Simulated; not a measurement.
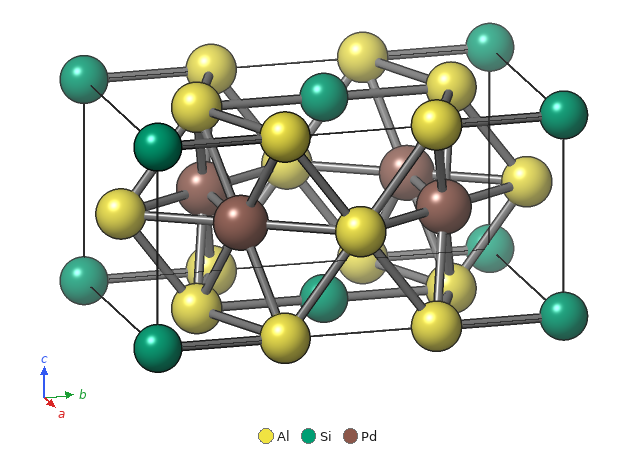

Ball-and-stick drawing of the structure, looking slightly off an axis. The lines enclose the conventional unit cell; boundary atoms appear with their images. Cell: a = 5.41 Å, b = 8.74 Å, c = 4.32 Å, α = 90.00°, β = 90.00°, γ = 90.00°.

It goes back to a structure type filled with these elements by a generator (whether the compound takes this form wasn't checked). Earlier steps of the study may have refined or changed the cell and positions. It was run through an electronic-structure code as a DFT input.

> In words:

The material is Al3SiPd2. The symmetry is that of Cmmm (No. 65), on a base-centred orthorhombic lattice. Cell content 6 Al, 2 Si, 4 Pd; Z = 2. Each Si atom is coordinated by two Al in a linear arrangement at about 2.7 Å. The Pd atoms are each bonded to six Al and two Pd in a distorted cubic arrangement (about 2.6 Å to Al, 2.7 Å to Pd). Al takes two kinds of site: 4i with four Al, four Pd and one Si (about 2.7 to 2.9 Å to Al, 2.6 Å to Pd, 2.7 Å to Si); 2c with four Al and four Pd in a distorted cubic arrangement (about 2.7 Å to Al, 2.6 Å to Pd). The bonds build a three-dimensional framework.

Theory: DFT PBE, scalar-relativistic, plane waves, PAW. Numerical settings: a 420 eV plane-wave basis, k-points about 0.17 Å⁻¹ apart, Gaussian smearing of 0.1 eV, no spin polarisation.

> Does it come out as a metal, or with a gap?

A metal: bands cross the Fermi level.

> Predict the Bader charges.

Al +1.10 to +1.17 e; Si -0.17 e; Pd -1.64 e.

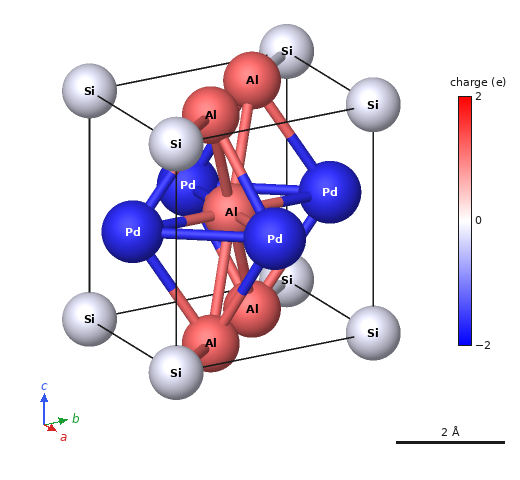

The atoms coloured by those charges. The run's cell of 6 atoms is drawn, so axes and origin can differ from the first picture.

> Does this geometry sit at a stationary point of the energy?

Yes. All forces vanish to within 0.01 eV/Å. The pressure is 0.0 GPa, close to zero.

Run time: the PBE single point behind this (6 atoms in its input) needed 3.4 min (wall time) on one thread of Intel Xeon Platinum 8259CL (Skylake/Cascade Lake), with a peak memory of 0.84 GiB. Launch command: `dft run input.yaml --threads 1 --pin off --max-ram 2560MiB --backend cpu --events-out ev --progress --plain --runs-dir out`. The host was shared with other jobs. The program was a development build.
